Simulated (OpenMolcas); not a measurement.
# SiHF3 (SMILES F[SiH](F)F), step by step, part 3 of 3

OpenMolcas 26.06. Earlier steps stand in the parts before.

### 6 An energy scan at MC-PDFT[tPBE](2,2)/ANO-RCC-VDZP (DKH2) (run 5)

File step5.input:

```
>>> EXPORT MOLCAS_PRINT=2
>>> COPY $CurrDir/step2.RasOrb $Project.RasOrb
>>> ForEach K in (1, 2, 3, 4, 5, 6, 7, 8, 9)
&GATEWAY
Coord = $CurrDir/point$K.xyz
Basis = ANO-RCC-VDZP
Group = NoSym
&SEWARD
&RASSCF
FileOrb = $Project.RasOrb
Spin = 1
Nactel = 2 0 0
Inactive = 20
Ras2 = 2
OrbListing = Nothing
&MCPDFT
KSDFT = T:PBE
>>> EndDo
```

Started as:

```sh
$ export MOLCAS_MEM=1860
$ pymolcas step5.input > step5.log
```

What it wrote:

```text
--- Start Module: gateway ---

                                              &GATEWAY

                       available to each process: 1.9 GB of memory, 1 thread

++    Symmetry information:
      ---------------------

                    Character Table for C1

                             E
                    a        1  x, y, xy, Rz, z, xz, Ry, yz, Rx, I
--

++    Basis set information:
      ----------------------

      Basis set label: F.ANO-RCC...3S2P1D.

      Electronic valence basis set:
      ------------------
      Associated Effective Charge   9.000000 au
      Associated Actual Charge      9.000000 au
      Nuclear Model: Point charge

      Shell  nPrim  nBasis  Cartesian Spherical Contaminant
         s      14       3        X
         p       9       2        X
         d       4       1                 X

      Basis set label: SI.ANO-RCC...4S3P1D.

      Electronic valence basis set:
      ------------------
      Associated Effective Charge  14.000000 au
      Associated Actual Charge     14.000000 au
      Nuclear Model: Point charge

      Shell  nPrim  nBasis  Cartesian Spherical Contaminant
         s      17       4        X
         p      12       3        X
         d       5       1                 X

      Basis set label: F.ANO-RCC...3S2P1D.

      Electronic valence basis set:
      ------------------
      Associated Effective Charge   9.000000 au
      Associated Actual Charge      9.000000 au
      Nuclear Model: Point charge

      Shell  nPrim  nBasis  Cartesian Spherical Contaminant
         s      14       3        X
         p       9       2        X
         d       4       1                 X

      Basis set label: H.ANO-RCC...2S1P.

      Electronic valence basis set:
      ------------------
      Associated Effective Charge   1.000000 au
      Associated Actual Charge      1.000000 au
      Nuclear Model: Point charge

      Shell  nPrim  nBasis  Cartesian Spherical Contaminant
         s       8       2        X
         p       4       1        X
--

++    Molecular structure info:
      -------------------------

                    ************************************************
                    **** Cartesian Coordinates / bohr, angstrom ****
                    ************************************************

     Center  Label                x              y              z                     x              y              z
        1      F1              -0.752890      -0.139511       2.536528             -0.398412      -0.073826       1.342273
        2      SI2              0.076912       0.003213      -0.003402              0.040700       0.001700      -0.001800
        3      F3              -1.128355       2.421495      -1.241928             -0.597100       1.281400      -0.657200
        4      F4              -0.937115      -2.387291      -1.449798             -0.495900      -1.263300      -0.767200
        5      H5               2.833455       0.117919      -0.123021              1.499400       0.062400      -0.065100

                    ***************************************
                    *    InterNuclear Distances / bohr    *
                    ***************************************

               1 F1            2 SI2           3 F3            4 F4            5 H5
    1 F1       0.000000
    2 SI2      2.675852        0.000000
    3 F3       4.580006        2.972324        0.000000
    4 F4       4.580093        2.972343        4.817074        0.000000
    5 H5       4.472286        2.761521        4.717453        4.717374        0.000000

                    *******************************************
                    *    InterNuclear Distances / angstrom    *
                    *******************************************

               1 F1            2 SI2           3 F3            4 F4            5 H5
    1 F1       0.000000
    2 SI2      1.416000        0.000000
    3 F3       2.423635        1.572886        0.000000
    4 F4       2.423681        1.572896        2.549086        0.000000
    5 H5       2.366632        1.461334        2.496368        2.496327        0.000000

                    **************************************
                    *    Valence Bond Angles / degree    *
                    **************************************
                          Atom centers                 Phi
                      1 F1       2 SI2      3 F3       108.25
                      1 F1       2 SI2      4 F4       108.25
                      1 F1       2 SI2      5 H5       110.66
                      3 F3       2 SI2      4 F4       108.25
                      3 F3       2 SI2      5 H5       110.67
                      4 F4       2 SI2      5 H5       110.66
--

            Nuclear Potential Energy            194.95338416 au

--- Stop Module: gateway /rc=_RC_ALL_IS_WELL_ ---

--- Start Module: seward ---

                                              &SEWARD

                       available to each process: 1.9 GB of memory, 1 thread

[... 130 lines left out ...]
      Convergence after 12 iterations
[... 12 lines left out ...]
      conf/sym  11     Coeff  Weight
[... 14 lines left out ...]
      RASSCF energy for state  1                   -588.99198689
[... 42 lines left out ...]
      Dipole Moment (debye):
[... 114 lines left out ...]
      Wave function energy weight                0.00
[... 251 lines left out ...]
      Nuclear repulsion energy =  188.40793371
[... 89 lines left out ...]
      printout of CI-coefficients larger than  0.05 for root  1
[... 9 lines left out ...]
      *                                                    Final results                                                     *
[... 19 lines left out ...]
::    RASSCF root number  1 Total energy:   -589.02302043
[... 88 lines left out ...]
      Spin density orbitals for root   1 are written to the SPDORB.1 file
[... 117 lines left out ...]
      Total MCPDFT energy for state   1                                  -590.34840378
[... 265 lines left out ...]
      Convergence after 11 iterations
[... 12 lines left out ...]
      conf/sym  11     Coeff  Weight
[... 14 lines left out ...]
      RASSCF energy for state  1                   -589.01426697
[... 42 lines left out ...]
      Dipole Moment (debye):
[... 114 lines left out ...]
      Wave function energy weight                0.00
[... 248 lines left out ...]
      Nuclear repulsion energy =  175.87709581
[... 89 lines left out ...]
      printout of CI-coefficients larger than  0.05 for root  1
[... 9 lines left out ...]
      *                                                    Final results                                                     *
[... 19 lines left out ...]
::    RASSCF root number  1 Total energy:   -588.97526514
[... 88 lines left out ...]
      Spin density orbitals for root   1 are written to the SPDORB.1 file
[... 117 lines left out ...]
      Total MCPDFT energy for state   1                                  -590.30542198
[... 265 lines left out ...]
      Convergence after 18 iterations
[... 12 lines left out ...]
      conf/sym  11     Coeff  Weight
[... 14 lines left out ...]
      RASSCF energy for state  1                   -588.91785535
[... 42 lines left out ...]
      Dipole Moment (debye):
[... 114 lines left out ...]
      Wave function energy weight                0.00
[... 248 lines left out ...]
      Nuclear repulsion energy =  161.27439214
[... 89 lines left out ...]
      printout of CI-coefficients larger than  0.05 for root  1
[... 9 lines left out ...]
      *                                                    Final results                                                     *
[... 19 lines left out ...]
::    RASSCF root number  1 Total energy:   -588.86398330
[... 88 lines left out ...]
      Spin density orbitals for root   1 are written to the SPDORB.1 file
[... 117 lines left out ...]
      Total MCPDFT energy for state   1                                  -590.18488494
[... 265 lines left out ...]
      Convergence after 15 iterations
[... 12 lines left out ...]
      conf/sym  11     Coeff  Weight
[... 14 lines left out ...]
      RASSCF energy for state  1                   -588.83200864
[... 42 lines left out ...]
      Dipole Moment (debye):
[... 112 lines left out ...]
      Wave function energy weight                0.00
[... 248 lines left out ...]
      Nuclear repulsion energy =  148.16243868
[... 89 lines left out ...]
      printout of CI-coefficients larger than  0.05 for root  1
[... 9 lines left out ...]
      *                                                    Final results                                                     *
[... 19 lines left out ...]
::    RASSCF root number  1 Total energy:   -588.82056373
[... 86 lines left out ...]
      Spin density orbitals for root   1 are written to the SPDORB.1 file
[... 117 lines left out ...]
      Total MCPDFT energy for state   1                                  -590.10179241
[... 265 lines left out ...]
      Convergence after 26 iterations
[... 12 lines left out ...]
      conf/sym  11     Coeff  Weight
[... 14 lines left out ...]
      RASSCF energy for state  1                   -588.81842665
[... 42 lines left out ...]
      Dipole Moment (debye):
[... 20 lines left out ...]
      LoProp Charges per center

                   F1       SI2      F3       F4       H5
      Nuclear      9.0000  14.0000   9.0000   9.0000   1.0000
      Electronic  -9.0008 -12.7998  -9.5322  -9.5322  -1.1349

      Total       -0.0008   1.2002  -0.5322  -0.5322  -0.1349
--

      Natural Bond Order analysis for root number:  1

++    Natural Bond Order analysis
      ---------------------------
      Based on LoProp computed density
      -------------------------------------------------------------------------------------
      Atom A       Atom B       Bond Order
      -------------------------------------------------------------------------------------
      NBO located      1.000 non-bonded electrons on atom F1
      NBO located      1.000 non-bonded electrons on atom F1
      NBO located      1.001 non-bonded electrons on atom F1
      NBO located      0.992 non-bonded electrons on atom SI2
      NBO located      1.000 non-bonded electrons on atom SI2
      NBO located      1.000 non-bonded electrons on atom SI2
      NBO located      0.999 non-bonded electrons on atom SI2
      NBO located      0.997 non-bonded electrons on atom SI2
      NBO located      1.000 non-bonded electrons on atom F3
      NBO located      1.013 non-bonded electrons on atom F3
      NBO located      1.000 non-bonded electrons on atom F4
      NBO located      1.009 non-bonded electrons on atom F4
      The remaining    9.758 electrons are to be considered as diffuse
--

--

      Average orbitals are written to the RASORB file
      Natural orbitals for root   1 are written to the RASORB.1 file
      Spin density orbitals for root   1 are written to the SPDORB.1 file

--- Stop Module: rasscf /rc=_RC_ALL_IS_WELL_ ---
--- Module rasscf spent 3 seconds ---

--- Start Module: mcpdft ---

                                              &MCPDFT

                       available to each process: 1.9 GB of memory, 1 thread

 ###############################################################################
 ###    WARNING: Deprecation warning: KSDF should be replaced                ###
 ###    with FUNC keyword                                                    ###
 ###############################################################################

++    Wave function specifications:
      -----------------------------

      Number of closed shell electrons          40
      Number of electrons in active shells       2
      Max number of holes in RAS1 space          0
      Max nr of electrons in RAS3 space          0
      Number of inactive orbitals               20
      Number of active orbitals                  2
      Number of secondary orbitals              43
      Spin quantum number                      0.0
      State symmetry                             1
      Number of CSFs                             3
      Number of RASSCF root(s) available         1
--

++    Orbital specifications:
      -----------------------

      Symmetry species                           1
                                                 a
      Frozen orbitals                            0
      Inactive orbitals                         20
      Active orbitals                            2
      RAS1 orbitals                              0
      RAS2 orbitals                              2
      RAS3 orbitals                              0
      Secondary orbitals                        43
      Deleted orbitals                           0
      Number of basis functions                 65
--

++    MCPDFT specifications:
      ----------------------

      Cholesky decomposition                     Off
      Type of calculation                        MC-PDFT
      On-Top Functional                          T:PBE
      Exchange scaling factor                    1.00
      Correlation scaling factor                 1.00
      Wave function energy weight                0.00
--

      Numerical integration parameters
      --------------------------------
      Radial quadrature type:                         MHL
      Size of radial grid:                            75
      Lebedev angular grid:                           29
      Angular grid pruned with the crowding factor:  3.00E+00
                                 and fading factor:  6.00E+00
      Screening threshold for integral computation:   1.00E-11
      Radial quadrature accuracy:                     1.00E-25
      Maximum batch size:                             128
      AO values are stored on disk

++    DFT functional specifications:
      ------------------------------
      Using Libxc version: 6.2.2
      Please cite the following reference:
      S. Lehtola, C. Steigemann, M. J.T. Oliveira, and M. A.L. Marques.,  SoftwareX 7, 1–5 (2018) doi:10.1016/j.softx.2017.11.002

      * Perdew, Burke & Ernzerhof
        - J. P. Perdew, K. Burke, and M. Ernzerhof.,  Phys. Rev. Lett. 77, 3865 (1996) doi:10.1103/PhysRevLett.77.3865
        - J. P. Perdew, K. Burke, and M. Ernzerhof.,  Phys. Rev. Lett. 78, 1396 (1997) doi:10.1103/PhysRevLett.78.1396
      * Perdew, Burke & Ernzerhof
        - J. P. Perdew, K. Burke, and M. Ernzerhof.,  Phys. Rev. Lett. 77, 3865 (1996) doi:10.1103/PhysRevLett.77.3865
        - J. P. Perdew, K. Burke, and M. Ernzerhof.,  Phys. Rev. Lett. 78, 1396 (1997) doi:10.1103/PhysRevLett.78.1396
--
   File JOBOLD not found -- use JOBIPH.
      The MO-coefficients are taken from the file:
      JOBIPH
 Reference MC-SCF energies taken from JOBIPH

++    MC-PDFT RESULTS, STATE 0001
      ---------------------------

      MCSCF reference energy                                             -588.81842665

      Integrated total density:                                                 42.000
      Integrated alpha density before functional transformation:                21.000
      Integrated  beta density before functional transformation:                21.000
      Integrated alpha density  after functional transformation:                21.995
      Integrated  beta density  after functional transformation:                20.005
      Integrated alpha tau     before functional transformation:                 0.000
      Integrated  beta tau     before functional transformation:                 0.000
      Integrated alpha tau      after functional transformation:                 0.000
      Integrated  beta tau      after functional transformation:                 0.000
      NOTE:
      Densities after transformation are intermediate quantities
      and should not be interpreted as real spin densities

      Exchange energy scaling factor                                          1.000000
      Correlation energy scaling factor                                       1.000000

      Integrated alpha exchange energy                                      -26.101180
      Integrated beta  exchange energy                                      -24.886288
      Integrated  correlation   energy                                       -1.452961

      Nuclear Repulsion energy                                            141.30448625
      CASSCF contribution energy                                         -537.65618118
      On-top energy                                                       -52.44042897

      Total MCPDFT energy for state   1                                  -590.09661016
--

::    MCPDFT root number  1 Total energy:   -590.09661016

--- Stop Module: mcpdft /rc=_RC_ALL_IS_WELL_ ---

>>> END FOREACH

.##################.
.# Happy landing! #.
.##################.

    Timing: Wall=57.83 User=48.71 System=8.75
```

Wall time 58 s (1 thread of Intel Xeon 6975P-C (Granite Rapids), shared host); peak memory 0.42 GiB.

The scan, from its lowest point:

```
Si2–F1 (Å)  energy (kJ/mol)
     1.416             90.4
     1.573              0.0
     1.730             16.3
     1.966            112.8
     2.281            263.2
     2.674            429.3
     3.146            577.4
     3.775            647.5
     4.719            661.1
```

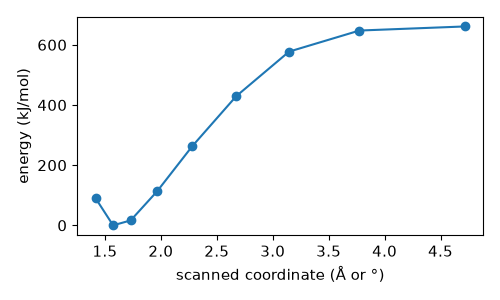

Energy along the scan.

### 7 Summary of results

What follows sums up all 3 parts.

```
                                                         quantity          value
                               run 1, HF/ANO-RCC-MB: total energy  -588.63436 Eh
                              run 1, HF/ANO-RCC-MB: dipole moment         1.91 D
                                run 1, HF/ANO-RCC-MB: HOMO energy      -15.63 eV
                                run 1, HF/ANO-RCC-MB: LUMO energy        6.47 eV
                              run 1, HF/ANO-RCC-MB: HOMO–LUMO gap       22.10 eV
                    run 2, CASSCF(2,2)/ANO-RCC-VDZP: total energy  -589.02302 Eh
  run 2, CASSCF(2,2)/ANO-RCC-VDZP: dipole moment (CASSCF density)         1.75 D
       run 3, CASPT2(2,2)/ANO-RCC-VDZP: lowest energy of the scan  -589.67433 Eh
    run 4, SC-NEVPT2(2,2)/ANO-RCC-VDZP: lowest energy of the scan  -589.67090 Eh
run 5, MC-PDFT[tPBE](2,2)/ANO-RCC-VDZP: lowest energy of the scan  -590.34840 Eh
```

In words: Mulliken charges (run 1, HF/ANO-RCC-MB) run from -0.60 on F3 to +1.90 on Si2; they depend strongly on the basis. Mulliken charges (run 2, CASSCF(2,2)/ANO-RCC-VDZP) run from -0.47 on F3 to +1.48 on Si2.
